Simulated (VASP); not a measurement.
# VSe2 under strain, part 5 of 7

How does the pressure of VSe2 answer to a change of volume? The bands are shown for each cell. All runs use PBEsol. Left out of this account: 1 further run (fields: a reference on another mesh). The start is a computed cell from the Materials Project.

VASP 6.6.1; PBEsol, spin-polarised from a ferromagnetic start (one magnetic atom a cell); plane waves and PAW (V_sv, Se).

Still holding for the runs below: The cell holds one magnetic atom, so no antiferromagnetic order fits into it. Spin-orbit coupling is off here; it would split degenerate levels.

So far, pressure (GPa): step 2 (bands, cell as listed) -4.90; step 3 (cell volume +4.0 %) -7.30; step 4 (cell volume +8.0 %) -9.02; step 5 (bands, sheared, principal strains -2.4, -0.3, +2.8 %) -4.74.

## 6. Bands, volume times 0.96

The cell is compressed evenly, with fractional positions held.

Input file INCAR:

```
SYSTEM = VSe2
PREC = Accurate
ENCUT = 400
EDIFF = 1E-06
NELM = 100
ISMEAR = -1
SIGMA = 0.05
LREAL = .FALSE.
ALGO = Normal
GGA = PS
NBANDS = 29
ISPIN = 2
MAGMOM = 2 0 0
LASPH = .TRUE.
LMAXMIX = 4
LORBIT = 11
LWAVE = .FALSE.
LCHARG = .FALSE.
KPAR = 4
```

Input file POSCAR:

```
VSe2
1.0
    3.3800020691      0.0000000000      0.0000000000
   -1.6900010345      2.9271676566      0.0000000000
    0.0000000000      0.0000000000      6.2638903883
V Se
1 2
Direct
    0.0000000000      0.0000000000      0.0000000000
    0.6666666700      0.3333333300      0.7587290600
    0.3333333300      0.6666666700      0.2412709400
```

Input file KPOINTS:

```
Automatic mesh
0
Gamma
10 10 5
0 0 0
```

Input file KPOINTS_OPT:

```
Line mode
16
Line-mode
Reciprocal
  0.00000000   0.00000000   0.00000000 GAMMA
  0.50000000   0.00000000   0.00000000 M

  0.50000000   0.00000000   0.00000000 M
  0.33333333   0.33333333   0.00000000 K

  0.33333333   0.33333333   0.00000000 K
  0.00000000   0.00000000   0.00000000 GAMMA

  0.00000000   0.00000000   0.00000000 GAMMA
  0.00000000   0.00000000   0.50000000 A

  0.00000000   0.00000000   0.50000000 A
  0.50000000   0.00000000   0.50000000 L

  0.50000000   0.00000000   0.50000000 L
  0.33333333   0.33333333   0.50000000 H

  0.33333333   0.33333333   0.50000000 H
  0.00000000   0.00000000   0.50000000 A

  0.50000000   0.00000000   0.50000000 L
  0.50000000   0.00000000   0.00000000 M

  0.33333333   0.33333333   0.00000000 K
  0.33333333   0.33333333   0.50000000 H
```

Potentials, in the order of the species: V_sv and Se (PBE family, release 64).

Started as:

```bash
$ mpirun -np 4 vasp_std
```

The program printed:

```text
[... set-up lines as in an earlier step ...]
 entering main loop
       N       E                     dE             d eps       ncg     rms          rms(c)
DAV:   1     0.171743550786E+03    0.17174E+03   -0.97540E+03  6888   0.663E+02
DAV:   2    -0.137466132207E+02   -0.18549E+03   -0.17737E+03  7363   0.221E+02
DAV:   3    -0.219911170218E+02   -0.82445E+01   -0.81702E+01  8112   0.479E+01
DAV:   4    -0.220469496129E+02   -0.55833E-01   -0.55815E-01  7631   0.426E+00
DAV:   5    -0.220472475795E+02   -0.29797E-03   -0.29796E-03  7865   0.336E-01    0.220E+01
DAV:   6    -0.246245337089E+02   -0.25773E+01   -0.51807E+01  7390   0.339E+01    0.244E+01
DAV:   7    -0.204096823753E+02    0.42149E+01   -0.77273E+01  7847   0.373E+01    0.104E+01
DAV:   8    -0.195428514591E+02    0.86683E+00   -0.21256E+00  7632   0.727E+00    0.409E+00
DAV:   9    -0.194601681126E+02    0.82683E-01   -0.29440E-01  7828   0.252E+00    0.123E+00
DAV:  10    -0.194539768637E+02    0.61912E-02   -0.40073E-02  7647   0.939E-01    0.627E-01
DAV:  11    -0.194540485605E+02   -0.71697E-04   -0.11114E-02  7158   0.397E-01    0.155E-01
DAV:  12    -0.194543438251E+02   -0.29526E-03   -0.77164E-04  7687   0.118E-01    0.127E-01
DAV:  13    -0.194545512369E+02   -0.20741E-03   -0.36764E-04  7527   0.678E-02    0.833E-02
DAV:  14    -0.194546948597E+02   -0.14362E-03   -0.48857E-04  7500   0.685E-02    0.357E-02
DAV:  15    -0.194547102962E+02   -0.15437E-04   -0.74865E-05  7698   0.334E-02    0.184E-02
DAV:  16    -0.194547149824E+02   -0.46862E-05   -0.20375E-05  7402   0.130E-02    0.609E-03
DAV:  17    -0.194547152280E+02   -0.24553E-06   -0.17162E-06  5454   0.488E-03
   1 F= -.19454715E+02 E0= -.19448371E+02  d E =-.126880E-01  mag=     0.6440
 Start KPOINTS_OPT (optional k-point list driver)
k-point batch [1-58\144]
       N       E                     dE             ncg
DAV:   1    -0.794094823987E+04   -0.34984E+05     7008
DAV:   2    -0.184614107482E+05   -0.10520E+05     7437
DAV:   3    -0.188945554181E+05   -0.43314E+03     7956
DAV:   4    -0.188975838866E+05   -0.30285E+01     7824
DAV:   5    -0.188976016318E+05   -0.17745E-01     7660
DAV:   6    -0.188976018487E+05   -0.21688E-03     7950
DAV:   7    -0.188976018520E+05   -0.32908E-05     6253
DAV:   8    -0.188976018522E+05   -0.24099E-06     5404
[...]
k-point batch [117-144\144]
       N       E                     dE             ncg
DAV:   1     0.157799104919E+05   -0.27607E+05     3464
DAV:   2     0.110239202008E+05   -0.47560E+04     3613
DAV:   3     0.108238134942E+05   -0.20011E+03     3823
DAV:   4     0.108225531120E+05   -0.12604E+01     3684
DAV:   5     0.108225458351E+05   -0.72768E-02     3768
DAV:   6     0.108225457466E+05   -0.88484E-04     3754
DAV:   7     0.108225457453E+05   -0.13441E-05     3046
DAV:   8     0.108225457452E+05   -0.11220E-06     2552
```

Run time: 37 s. Hardware: 4 MPI ranks of Intel Xeon 6975P-C (Granite Rapids), shared host; peak memory 1.2 GiB.

OUTCAR, selected parts (step 6):

```text
   ENCUT  =  400.0 eV  29.40 Ry    5.42 a.u.   5.51  5.51 10.21*2*pi/ulx,y,z

   NELECT =      25.0000    total number of electrons

 E-fermi :   4.9600

 spin component 1
 k-point     1 :       0.0000    0.0000    0.0000
  band No.  band energies     occupation
    ...
      9       2.2718      1.00000
     10       4.4562      0.99996
     11       4.4562      0.99996
     12       4.4739      0.99994
     13       4.5867      0.99943
     14       5.6895      0.00000
     15       5.6895      0.00000
     16       8.1691      0.00000
     17       8.1691      0.00000
     18      10.8108      0.00000
    ...

 k-point     2 :       0.1000    0.0000    0.0000
  band No.  band energies     occupation
    ...
      9       2.3130      1.00000
     10       3.9175      1.00000
     11       4.2020      1.00000
     12       4.5208      0.99985
     13       4.6089      0.99911
     14       5.4774      0.00003
     15       5.8104      0.00000
     16       7.6461      0.00000
     17       8.0694      0.00000
     18      11.3559      0.00000
    ...

  Total       -1.3017801     -1.3017801      0.5236865     -0.0000000      0.0000000      0.0000000
  in kB      -33.6542187    -33.6542187     13.5385835     -0.0000000      0.0000000      0.0000000
  external PRESSURE =     -17.9232846 kB  Pullay stress =       0.0000000 kB

 POSITION                                       TOTAL-FORCE (eV/Angst)
 -----------------------------------------------------------------------------------
      0.00000      0.00000      0.00000        -0.000000      0.000000      0.000000
      1.69000      0.97572      4.75260         0.000000     -0.000000     -0.355728
     -0.00000      1.95145      1.51129        -0.000000      0.000000      0.355728
 -----------------------------------------------------------------------------------
    total drift:                               -0.000000     -0.000000     -0.000000

  FREE ENERGIE OF THE ION-ELECTRON SYSTEM (eV)
  ---------------------------------------------------
  free  energy   TOTEN  =       -19.4547152280 eV

  energy  without entropy=      -19.4420272121  energy(sigma->0) =      -19.44837122

 magnetization (x)
# of ion       s       p       d       tot
------------------------------------------
    1        0.010   0.005   0.645   0.661
    2       -0.000  -0.040   0.004  -0.036
    3       -0.000  -0.040   0.004  -0.036
--------------------------------------------------
tot          0.010  -0.074   0.654   0.589

[... 3 parts as in an earlier step ...]

[... 18 further parts left out ...]
```

This step gave:

* irreducible k-points: 58
* symmetry operations: 12
* free energy (TOTEN): -19.45 eV
* energy at zero smearing: -19.45 eV
* Fermi energy: 4.96 eV
* pressure: -1.792 GPa
* moment of the cell, from the last line of the log: 0.644 μB

Spin moment in the PAW sphere by atom:

```csv
atom,spin moment in the PAW sphere (μB)
V1,0.661
Se2,-0.036
Se3,-0.036
```

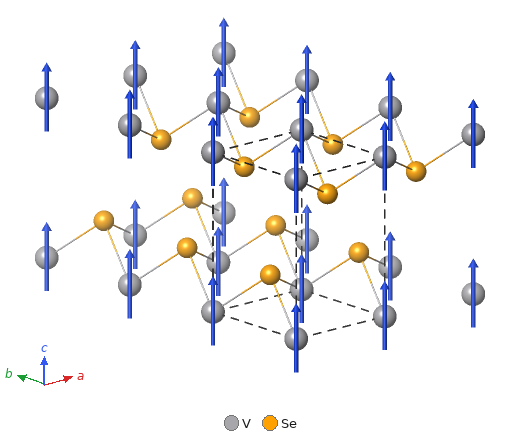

Spin moment in the PAW sphere as arrows, the longest 0.661 μB. Up and down stand for the sign. Arrows give size and sign along the axis of quantisation, drawn up and down the page. Bonds to atoms that aren't drawn are left out. 2×3×1 cells are drawn. Some periodic images of atoms are drawn too.

Spin up. Electronic bands along the path, in eV, zero at the Fermi level; # counts the bands kept:

```csv
point,#4,#5,#6,#7,#8,#9,#10,#11
Γ,-0.50,-0.50,-0.49,-0.37,0.73,0.73,3.21,3.21
M,-2.85,-2.76,-1.31,-0.78,0.34,0.81,2.66,3.16
K,-3.05,-2.92,-2.92,0.25,0.70,0.70,1.98,1.98
Γ,-0.50,-0.50,-0.49,-0.37,0.73,0.73,3.21,3.21
A,-2.67,-0.51,-0.51,0.28,0.62,0.62,3.38,3.38
L,-2.85,-1.74,-1.10,-1.06,0.34,0.79,2.80,3.33
H,-3.50,-2.61,-2.61,0.25,0.39,0.39,2.69,2.69
A,-2.67,-0.51,-0.51,0.28,0.62,0.62,3.38,3.38
jump to L,-2.85,-1.74,-1.10,-1.06,0.34,0.79,2.80,3.33
M,-2.85,-2.76,-1.31,-0.78,0.34,0.81,2.66,3.16
jump to K,-3.05,-2.92,-2.92,0.25,0.70,0.70,1.98,1.98
H,-3.50,-2.61,-2.61,0.25,0.39,0.39,2.69,2.69
```

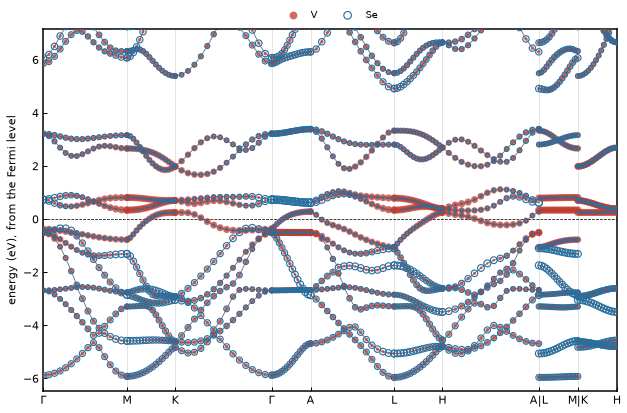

Electronic bands along the path; dots are coloured as in the legend, and their area grows with the weight.

Spin down. Electronic bands along the path, in eV, zero at the Fermi level; # counts the bands kept:

```csv
point,#3,#4,#5,#6,#7,#8,#9,#10
Γ,-2.48,-0.49,0.14,0.14,0.23,0.69,0.69,3.37
M,-3.12,-2.83,-2.57,-1.32,-0.26,1.00,1.49,2.94
K,-4.52,-3.02,-2.82,-2.82,0.91,1.29,1.29,2.28
Γ,-2.48,-0.49,0.14,0.14,0.23,0.69,0.69,3.37
A,-2.46,-2.46,0.14,0.14,0.58,0.58,0.88,3.54
L,-3.14,-2.67,-1.72,-1.10,-0.53,1.00,1.46,3.06
H,-4.45,-3.48,-2.49,-2.49,0.91,0.98,0.98,2.96
A,-2.46,-2.46,0.14,0.14,0.58,0.58,0.88,3.54
jump to L,-3.14,-2.67,-1.72,-1.10,-0.53,1.00,1.46,3.06
M,-3.12,-2.83,-2.57,-1.32,-0.26,1.00,1.49,2.94
jump to K,-4.52,-3.02,-2.82,-2.82,0.91,1.29,1.29,2.28
H,-4.45,-3.48,-2.49,-2.49,0.91,0.98,0.98,2.96
```

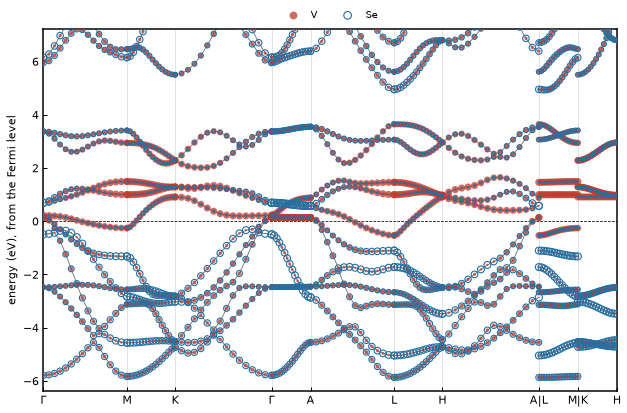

Electronic bands along the path; dots are coloured as in the legend, and their area grows with the weight.

Force by atom:

```csv
atom,x (eV/Å),y (eV/Å),z (eV/Å),size
V1,0.000,0.000,0.000,0.000
Se2,0.000,0.000,-0.356,0.356
Se3,0.000,0.000,0.356,0.356
```

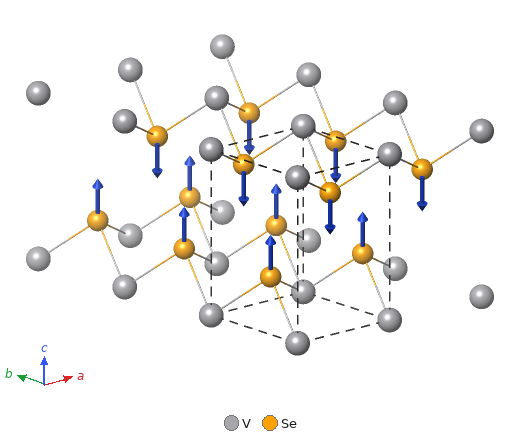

Force as arrows, the longest 0.356 eV/Å. Bonds to atoms that aren't drawn are left out. 2×3×1 cells are drawn. Some periodic images of atoms are drawn too.

 The pressure is -1.79 GPa.

(Continued in part 6 of 7.)

[Lines on the potential files, build, host, timing and source positions are cut from VASP's logs without a mark.]

[Logs are printed without paths, hosts, clocks, repeated set-up lines and the standing remarks that a program may print on its own settings, such as how far it seeks lower states.]

[Hosts, paths, dates, database ids (printed as entryN), source tags and the programs' standing remarks are cut or masked in the printed files.]

[A measured line is paired with the nearest computed mode of its activity, which favours agreement.]

[In band tables of VASP the shares of atoms and orbitals are scaled to a sum of 1 inside the atoms' spheres.]
